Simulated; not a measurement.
# Quasiparticle gap of Bi4Te3Se3 (quasi-random alloy, started on the Bi2Te3 lattice) (P1), part 3 of 3

Wanted: the gap of Bi4Te3Se3 (quasi-random alloy, started on the Bi2Te3 lattice) (P1) with a many-body correction, and the time that it takes.

PBEsol, then G0W0 on it, plane waves, PAW. Known limits of the many-body steps: finite bands, screening cutoff and k mesh; no spin-orbit coupling in G0W0; band order with spin-orbit coupling not checked; large ε∞ on the G0W0 mesh.

So far. Step 2 (Relaxing the structure): The program's warnings for this run: band table not solved further. Step 3 (Bands along the symmetry lines): Over mesh and path the gap is 0.151 eV, in a supercell, where edges may be folded.

### 4. The quasiparticle correction

G0W0 replaces the xc potential by a self-energy built once from the orbitals of the start. Levels are corrected in the window of bands that the input names, at points of the mesh.

This step: G0W0 on PBEsol, plane waves, PAW; PAW set soft_1.

Input file input.yaml:

```yaml
crystal:
  lattice:
    - [0.0004232442, -2.4234085693, 9.5789805179]
    - [10.4956887431, 3.6360580499, 0.0006919717]
    - [-2.1043802152, 10.9233078473, 0.0043848277]
  atoms:
    - { symbol: Bi, position: [0.2035431154, 0.0439085581, 0.2489450256] }
    - { symbol: Bi, position: [0.2033390596, 0.9182979589, 0.6225524366] }
    - { symbol: Bi, position: [0.2190775941, 0.7982983578, 0.0085989562] }
    - { symbol: Bi, position: [0.2091535327, 0.6860150903, 0.3801726369] }
    - { symbol: Bi, position: [0.210180353, 0.5527174117, 0.7578753388] }
    - { symbol: Bi, position: [0.2056448831, 0.4232441932, 0.1180552644] }
    - { symbol: Bi, position: [0.2107256434, 0.2990694063, 0.4991736301] }
    - { symbol: Bi, position: [0.2043895304, 0.1801153092, 0.87772446] }
    - { symbol: Bi, position: [0.7912056328, 0.0634475198, 0.3699009746] }
    - { symbol: Bi, position: [0.7790409367, 0.9464633061, 0.7437070089] }
    - { symbol: Bi, position: [0.7881735187, 0.825754805, 0.1244813987] }
    - { symbol: Bi, position: [0.7927618608, 0.7038810201, 0.4945803206] }
    - { symbol: Bi, position: [0.788900027, 0.5729495517, 0.8717921996] }
    - { symbol: Bi, position: [0.7902741141, 0.4576902994, 0.2512663132] }
    - { symbol: Bi, position: [0.7948860137, 0.3286589557, 0.632819885] }
    - { symbol: Bi, position: [0.7921040946, 0.1992904524, -0.0049655972] }
    - { symbol: Te, position: [-0.0039702818, -0.0049569398, -0.0067854112] }
    - { symbol: Se, position: [-0.0047988551, 0.8738603776, 0.3700594239] }
    - { symbol: Te, position: [-0.0039056931, 0.7515856633, 0.7537647595] }
    - { symbol: Te, position: [0.0025295507, 0.6256315841, 0.1264025625] }
    - { symbol: Te, position: [0.0049604747, 0.5022981045, 0.5051940794] }
    - { symbol: Se, position: [-0.0031204287, 0.3768725839, 0.8761855666] }
    - { symbol: Te, position: [-0.004944369, 0.2499890071, 0.2471387391] }
    - { symbol: Te, position: [-0.0058729366, 0.1233118074, 0.6241242814] }
    - { symbol: Se, position: [0.6289392604, 0.0281537216, 0.1264713696] }
    - { symbol: Se, position: [0.6242217156, 0.8963636289, 0.5017730891] }
    - { symbol: Se, position: [0.6288422285, 0.7702878379, 0.8855988749] }
    - { symbol: Se, position: [0.6263425973, 0.6556872562, 0.2562973971] }
    - { symbol: Se, position: [0.631797553, 0.5337651507, 0.6286114841] }
    - { symbol: Te, position: [0.6072716688, 0.3991659552, 0.0089238356] }
    - { symbol: Te, position: [0.6180543924, 0.2722337513, 0.3805730108] }
    - { symbol: Se, position: [0.6287831762, 0.1535084343, 0.7546665891] }
    - { symbol: Te, position: [0.3896995028, 0.0924569156, 0.4971755463] }
    - { symbol: Te, position: [0.3879850445, 0.9783875111, 0.8671505008] }
    - { symbol: Se, position: [0.3756331426, 0.8510647675, 0.2457355994] }
    - { symbol: Se, position: [0.3708203489, 0.7218419845, 0.6244797098] }
    - { symbol: Se, position: [0.374895703, 0.5988403132, 0.9973066936] }
    - { symbol: Te, position: [0.3857819364, 0.4816651357, 0.3675879134] }
    - { symbol: Te, position: [0.3917356458, 0.351531977, 0.744439534] }
    - { symbol: Se, position: [0.3649187124, 0.2166512752, 0.1204445994] }
kpoints:
  mp_grid: { grid: [2, 2, 2] }
hamiltonian:
  xc: pbesol
  pseudopotentials: { kind: paw, paw: { folder: soft_1 }, xc_functional: pbe }
scf:
  occupations: { method: fixed }
gw:
  n_empty_bands: 2271
  ecut_chi: 90.0
  qp_bands: [v4, c4]
  qp_kpoints: band_edges
  screening: { model: contour_deformation }
```

Started as:

```bash
> dft run input.yaml --threads 2 --pin off --max-ram 92160MiB --backend cuda --events-out ev --progress --plain --runs-dir out --devices 1 --max-vram 13GiB
```

Numbers of over 12 decimals in the logs are rounded to 6 here.

The program printed:

```text
GPUs: using 1 of 1 available (devices: 1).
[...]
GPU FFT provider: cuFFT
GPU libraries: cuBLAS 13.8.2, cuFFT 12.4.0, cuSOLVER 12.3.4
Crystal: 40 atoms, lattice volume = 1171.618 Å³
Basis set: ecut = 420 eV, 22929 PW (Γ)
Bands: 375, of which v1, the nominal top of the filled ones, is band 312 counted from 1 (311 counted from 0)
Symmetry: 1 space group operations
[...]
k-points: 8
[...]
GPU buffer pool allocated for 405000 grid points (all kernels)
[...]
SCF iter   1: F=—  HF=-343850.936627 eV  |F-HF|=—  |Δ(HF+E_count)|=         —  Δρ=3.97e-2  dr2=1.45e2  ethr=3.10e-3  ⟨swp⟩=5.1  Hψ=9378  notcnv=0  defer=466
[...]
SCF iter  12: F=-343831.956914 eV  HF=-343831.956914 eV  |F-HF|=2.56e-8  |Δ(HF+E_count)|=   1.37e-7  Δρ=1.53e-6  dr2=7.82e-8  ethr=1.60e-11  ⟨swp⟩=14.6  Hψ=18099  notcnv=0
SCF 1 converged in 12 iterations: F = -343831.956914 eV  dr2 = 7.82e-8
[...]
the band table was solved once the SCF had ended and its energy, with any forces and stress, was formed, with the checks that follow a solve (10115 applications of the Hamiltonian). They found nothing against the state; the energy, forces and stress were not computed again (output.eigenvalues in the input reference)
WARN: Davidson subspace factor capped 4 → 1 for the GPU's memory: at factor 4, with no wavefunction block in host memory, the run is sure to hold 14.96 GiB on a GPU, at whatever concurrent solve slot count, and, with a margin of one panel a slot, 16.73 GiB, which is more than the 13.00 GiB that it may hold on any of its GPUs (the usable memory of the largest, or a typed --max-vram where that is less), so that it would at best start without that margin; at factor 1, at a slot count that it can fall to, it is reckoned to need 11.78 GiB there, which leaves a margin of the GPU budget of 13.00 GiB. [rest of the remark cut]
[...]
G₀W₀ screening: q 1/8
[... further progress lines ...]
SCF converged after 12 iterations
Free energy (F): -343831.956914 eV
[...]
Internal energy: -343831.956914 eV  (E = F + TS)
E sigma→0 (E₀):  -343831.956914 eV
Fermi energy:    9.999757 eV
[...]
--- Band table (eV; the first three rows and the last of 8) ---
  k-point 0: bands = [... 308 lower, 9.3648, 9.4215, 9.5684, 9.9998, 10.1477, 10.5183, 10.7800, 10.7891, ... 59 higher]
  k-point 1: bands = [... 308 lower, 9.4050, 9.4831, 9.5384, 9.6091, 10.6594, 10.7046, 10.8006, 10.8539, ... 59 higher]
  k-point 2: bands = [... 308 lower, 9.2088, 9.3222, 9.3896, 9.4217, 10.8539, 10.9300, 11.1909, 11.2259, ... 59 higher]
  k-point 7: bands = [... 308 lower, 9.2361, 9.3524, 9.4138, 9.5628, 10.5128, 10.8923, 11.0161, 11.0561, ... 59 higher]
--- G₀W₀: contour deformation, 9 samples at zero and on the imaginary axis and 1 off it, 8 q-points, 2271 empty bands' worth ---
  eigenvalues of the whole cell's RPA ε∞ on this k-mesh (on a slab, of 1 + 4πα/V) = 41.7503, 45.0181, 181.1166; static W/v taken at q = 0 is 0.011567
  gw.qp_kpoints: band_edges: 8 of 8 stored k-points solved, in 1 pass; an edge of the gap read off the rows below is read off those points alone
  `?` marks the rows in doubt; gw_qp.tsv's column doubts and the gw_qp event give each row's grounds
    ik  band        ε_KS         Σx   Σc(E_QP)       V_xc       Z   E_QP_lin       E_QP  E_QP is
     0   309      9.3648   -15.4556     0.8122   -14.5608  0.7156     9.2811     9.2822  root
     0   310      9.4215   -15.9676     0.9545   -14.9248  0.7133     9.3319     9.3333  root
     0   311      9.5684   -15.6898     0.7678   -14.8501  0.7167     9.4959     9.4965  root
     0   312      9.9998   -15.5414     0.4038   -15.1221  0.7194     9.9844     9.9843  root
     0   313     10.1477   -10.0348    -3.1022   -13.2968  0.7379    10.3188    10.3075  root ?
     0   314     10.5183   -10.0189    -3.1620   -13.3365  0.7348    10.6845    10.6739  root
     0   315     10.7800   -10.2575    -3.0306   -13.4127  0.7299    10.9103    10.9046  root
     0   316     10.7891   -10.2509    -3.0334   -13.4091  0.7301    10.9198    10.9140  root
     1   309      9.4050   -15.7205     0.8940   -14.7435  0.7143     9.3208     9.3219  root
     1   310      9.4831   -15.8109     0.8147   -14.9226  0.7170     9.4089     9.4096  root
     1   311      9.5384   -15.6021     0.8039   -14.7193  0.7161     9.4585     9.4595  root
     1   312      9.6091   -15.5356     0.6944   -14.7782  0.7186     9.5458     9.5461  root
     1   313     10.6594   -10.3800    -3.0638   -13.5822  0.7296    10.8079    10.7977  root
     1   314     10.7046   -10.3480    -3.1020   -13.5916  0.7304    10.8583    10.8462  root
     1   315     10.8006   -10.3402    -3.1461   -13.6301  0.7288    10.9584    10.9443  root
     1   316     10.8539   -10.1798    -3.1810   -13.5031  0.7283    11.0089    10.9963  root
     2   309      9.2088   -15.9542     1.1186   -14.7280  0.7093     9.0981     9.1012  root
     2   310      9.3222   -15.8105     0.9405   -14.7842  0.7132     9.2350     9.2363  root
     2   311      9.3896   -16.1689     0.9607   -15.1338  0.7127     9.3144     9.3152  root
     2   312      9.4217   -16.0295     0.8840   -15.0766  0.7144     9.3522     9.3527  root
     2   313     10.8539   -10.5928    -3.0655   -13.7977  0.7276    11.0040    10.9933  root
     2   314     10.9300   -10.5167    -3.1023   -13.7592  0.7280    11.0813    11.0702  root
     2   315     11.1909   -10.1971    -3.2788   -13.6300  0.7246    11.3554    11.3450  root ?
     2   316     11.2259   -10.2270    -3.3031   -13.6872  0.7240    11.3938    11.3830  root ?
     3   309      9.3835   -15.6723     0.8616   -14.7353  0.7145     9.3074     9.3082  root
     3   310      9.4806   -15.8436     0.8318   -14.9429  0.7159     9.4113     9.4118  root
     3   311      9.5670   -15.4203     0.6651   -14.6921  0.7189     9.5036     9.5039  root
     3   312      9.7240   -15.2547     0.5406   -14.6602  0.7214     9.6700     9.6701  root
     3   313     10.4711    -9.9210    -3.1606   -13.2252  0.7335    10.6283    10.6145  root
     3   314     10.7681   -10.2220    -3.0923   -13.4474  0.7299    10.9091    10.9012  root
     3   315     10.8408   -10.3170    -3.1059   -13.5634  0.7303    10.9925    10.9813  root
     3   316     10.9057   -10.1972    -3.1507   -13.4862  0.7301    11.0543    11.0440  root
     4   309      9.2255   -15.9312     1.0353   -14.8033  0.7113     9.1311     9.1329  root
     4   310      9.2569   -15.8637     0.9828   -14.7939  0.7128     9.1685     9.1699  root
     4   311      9.3827   -15.5769     0.8376   -14.6611  0.7157     9.3036     9.3045  root
     4   312      9.5261   -14.9179     0.3222   -14.5899  0.7225     9.5204     9.5203  root
     4   313     10.7339   -10.8158    -2.9191   -13.8623  0.7243    10.8675    10.8612  root
     4   314     10.9263    -9.8918    -3.1920   -13.2122  0.7284    11.0612    11.0546  root
     4   315     10.9381   -10.2820    -3.1654   -13.5874  0.7266    11.0891    11.0781  root
     4   316     11.1355   -10.3084    -3.2729   -13.7406  0.7267    11.3060    11.2949  root ?
     5   309      9.2940   -15.9790     0.9731   -14.9212  0.7119     9.2081     9.2093  root
     5   310      9.3794   -15.7677     0.8427   -14.8510  0.7143     9.3047     9.3055  root
     5   311      9.4428   -15.7145     0.8145   -14.8274  0.7152     9.3695     9.3702  root
     5   312      9.6168   -15.1024     0.5136   -14.5407  0.7198     9.5687     9.5687  root
     5   313     10.8438   -10.2766    -3.1614   -13.5836  0.7279    11.0050    10.9893  root ?
[...]
5   315     10.9972   -10.4434    -3.1872   -13.7892  0.7280    11.1668    11.1558  root ?
     5   316     11.0182   -10.3043    -3.2164   -13.6806  0.7289    11.1895    11.1781  root ?
[...]
6   311      9.5275   -15.5660     0.7772   -14.7100  0.7171     9.4476     9.4486  root
     6   312      9.5590   -15.1113     0.5361   -14.5273  0.7205     9.5110     9.5111  root
     6   313     10.6805   -10.3671    -3.0594   -13.5635  0.7284    10.8269    10.8174  root
     6   314     10.7610   -10.3682    -3.1004   -13.6087  0.7284    10.9121    10.9010  root
     6   315     10.8637   -10.5735    -3.1155   -13.8331  0.7284    11.0222    11.0079  root
     6   316     10.9697   -10.3172    -3.2086   -13.6795  0.7283    11.1337    11.1233  root
     7   309      9.2361   -14.8241     0.5572   -14.2209  0.7180     9.1901     9.1901  root
     7   310      9.3524   -15.6803     0.8781   -14.7205  0.7148     9.2696     9.2708  root
     7   311      9.4138   -15.7866     0.8942   -14.8074  0.7152     9.3276     9.3288  root
     7   312      9.5628   -15.5807     0.6982   -14.8196  0.7177     9.4996     9.5000  root
     7   313     10.5128    -9.9425    -3.1871   -13.2849  0.7339    10.6787    10.6682  root
     7   314     10.8923    -9.9131    -3.1758   -13.2147  0.7282    11.0242    11.0180  root
     7   315     11.0161   -10.3548    -3.2146   -13.7263  0.7258    11.1837    11.1730  root ?
     7   316     11.0561   -10.9848    -3.0741   -14.2165  0.7258    11.2244    11.2137  root ?
```

Wall time 16 min (1 × NVIDIA H100 80GB HBM3 (shared by 6 runs) with 2 threads of AMD EPYC 7R13 (Zen 3), shared host); peak memory 17 GiB; 20 min of CPU time.

Numbers from this step:

```yaml
bands_summed: 2583
rpa_eps_infinity_on_this_mesh_eigenvalues: 41.75, 45.02, 181.1
plane_waves_in_the_screening_matrix: 2269
q_points_in_the_mesh: 8
g0w0_gap_over_the_corrected_points: 0.3232 eV
k_of_the_valence_top: 0, 0, 0
k_of_the_conduction_bottom: 0, 0, 0
starting_gap_on_the_mesh: 0.1480 eV
z_at_the_valence_top: 0.7194
z_at_the_conduction_bottom: 0.7379
least_direct_g0w0_gap_over_the_corrected_points: 0.3232 eV
```

Over all 8 irreducible mesh points the G0W0 gap is 0.323 eV, in a supercell, where edges may be folded. The PBEsol gap of this run on the mesh is 0.148 eV. The two states that bound the G0W0 gap lie that far apart at the start, so the correction of the gap is 0.323 − 0.148 = +0.175 eV. The start of this run differs from the step before in mesh (4×2×2 and 2×2×2) and occupations. The program's warnings for this run: subspace factor gpu capped. The program marks 9 of the 64 corrected levels as in doubt (Σc rises), among them the conduction bottom.

Labels follow the order of the start: v1 is the top filled band, c1 the lowest empty one; levels that stay degenerate share a row, the window can cut a multiplet, doubted levels are not marked in this list, bands outside the window were not corrected, and the list may be a part of the corrected levels. The levels before and after the correction (eV, zero at the valence-band top of each column):

|  | conduction bottom | valence top |
| --- | --- | --- |
| Kohn-Sham | 0.15 | 0.00 |
| G0W0 | 0.32 | 0.00 |

|  | level | occupation | energy (eV) |
| --- | --- | --- | --- |
| Kohn-Sham | Γ v4 | 2 | -0.635 |
| Kohn-Sham | Γ v3 | 2 | -0.578 |
| Kohn-Sham | Γ v2 | 2 | -0.431 |
| Kohn-Sham | Γ v1 | 2 | 0.000 |
| Kohn-Sham | Γ c1 | 0 | 0.148 |
| Kohn-Sham | Γ c2 | 0 | 0.519 |
| Kohn-Sham | Γ c3 | 0 | 0.780 |
| Kohn-Sham | Γ c4 | 0 | 0.789 |
| G0W0 | Γ v4 | 2 | -0.702 |
| G0W0 | Γ v3 | 2 | -0.651 |
| G0W0 | Γ v2 | 2 | -0.488 |
| G0W0 | Γ v1 | 2 | 0.000 |
| G0W0 | Γ c1 | 0 | 0.323 |
| G0W0 | Γ c2 | 0 | 0.690 |
| G0W0 | Γ c3 | 0 | 0.920 |
| G0W0 | Γ c4 | 0 | 0.930 |

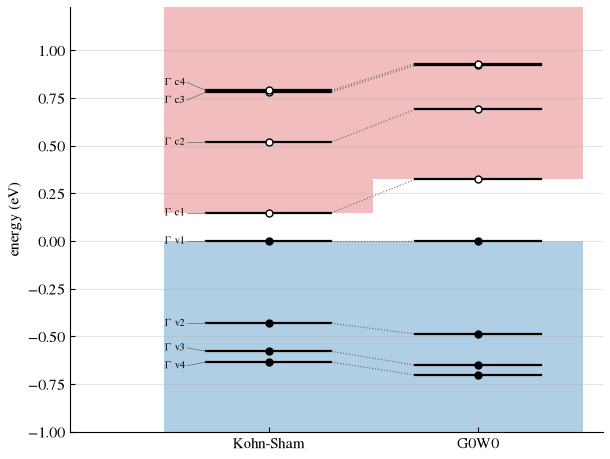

Levels before and after the correction. Shaded: valence and conduction bands. Filled marks are occupied levels, open marks empty ones.

The parts of the quasiparticle energy for the two states that bound the G0W0 gap, in eV on the run's own scale (QP = start + Σx + Σc − Vxc, with Σc at the quasiparticle energy):

| edge | k | band | start | Σx | Σc | Vxc | Z | QP |
| --- | --- | --- | --- | --- | --- | --- | --- | --- |
| valence top | Γ | 312 | 10.000 | −15.541 | 0.404 | −15.122 | 0.719 | 9.984 |
| conduction bottom | Γ | 313 | 10.148 | −10.035 | −3.102 | −13.297 | 0.738 | 10.307 |

### 5. Side by side

Each gap is the least one over the points named; times are wall times on shared hosts, not benchmarks. A G0W0 time includes the run's own self-consistent start. Rows marked ? have an edge level that the program doubts.

| level | mesh | files, cutoff | bands summed, screening | points | gap (eV) | valence top | conduction bottom | least direct gap (eV) | time |
| --- | --- | --- | --- | --- | --- | --- | --- | --- | --- |
| PBEsol | 4×2×2 | soft_1 PAW, 420 eV | - | mesh and path | 0.151 | Γ | Γ | 0.151 | 26 s |
| G0W0@PBEsol? | 2×2×2 | soft_1 PAW, 420 eV | 2583, 90 eV | all 8 irreducible mesh points | 0.323 | Γ | Γ | 0.323 | 16 min |

### 6. Summary of results

```json
{
 "PBEsol gap over mesh and path": "0.151 eV, in a supercell, where edges may be folded",
 "G0W0@PBEsol gap over all 8 irreducible mesh points": "0.323 eV, in a supercell, where edges may be folded",
 "GW settings": "2×2×2 mesh, 2271 empty bands, screening to 90 eV, PAW set soft_1 files",
 "known limits": "finite bands, screening cutoff and k mesh; no spin-orbit coupling in G0W0; band order with spin-orbit coupling not checked; large ε∞ on the G0W0 mesh"
}
```

What this shows: Over all 8 irreducible mesh points the G0W0 gap is 0.323 eV, in a supercell, where edges may be folded. The PBEsol gap of this run on the mesh is 0.148 eV. The two states that bound the G0W0 gap lie that far apart at the start, so the correction of the gap is 0.323 − 0.148 = +0.175 eV. The valence state moves by 9.984 − 10.000 = −0.016 eV and the conduction state by 10.307 − 10.148 = +0.159 eV, on the run's own scale; how far single levels stand from their limit in bands is not shown. No level off the mesh was corrected, so the G0W0 gap over the whole zone is not known from these runs. No second run with other bands and screening cutoff is shown, so the distance to the basis limit is not known. For the G0W0 step: the program's warnings for this run: subspace factor gpu capped. The program marks 9 of the 64 corrected levels as in doubt (Σc rises), among them the conduction bottom. The G0W0 runs are scalar-relativistic; no run with spin-orbit coupling is shown, so its effect in this cell, which holds Bi and Te, is not known. With heavy atoms and a narrow start gap, spin-orbit coupling can change the order of the bands at the edges; the order was not checked, and the scalar-relativistic G0W0 gap may be a model value. The largest eigenvalue of the RPA ε∞ is large: 181 in G0W0@PBEsol (2×2×2, 2583 bands). A coarse mesh can overstate it where a direct gap is narrow; the runs shown don't test that. No pair of G0W0 runs that differ in the mesh alone is shown (2×2×2 is a supercell whose nearest images lie 20 Å apart), so the error from the mesh is not known here. G0W0 is shown with one set of atomic data (soft_1 PAW), so the error from the files is not known here.

[Paths, hosts, dates, memory and timing lines, banners, echoed tables and standing remarks are left out of the program output.]

[Logs are printed without paths, hosts, clocks, repeated set-up lines and the standing remarks that a program may print on its own settings, such as how far it seeks lower states.]

[Runs of the session that timed out or met a known fault of the program may be left out.]

[Cells called generated may have been cut or substituted from an entry of the Crystallography Open Database or the Materials Project.]

[Hosts, paths, dates, database ids (printed as entryN), source tags and the programs' standing remarks are cut or masked in the printed files.]

[Where an RPA ε∞ is given, it is that of the G0W0 mesh and is not shown converged in it. Names of k-points follow the symmetry that the program found, which can be lower than the space group named. Band edges on a path are those of the sampled points; other points can move an edge, and change direct to indirect where valleys lie close.]

[Hybrid gaps are those of their k-mesh and are not shown converged in it.]
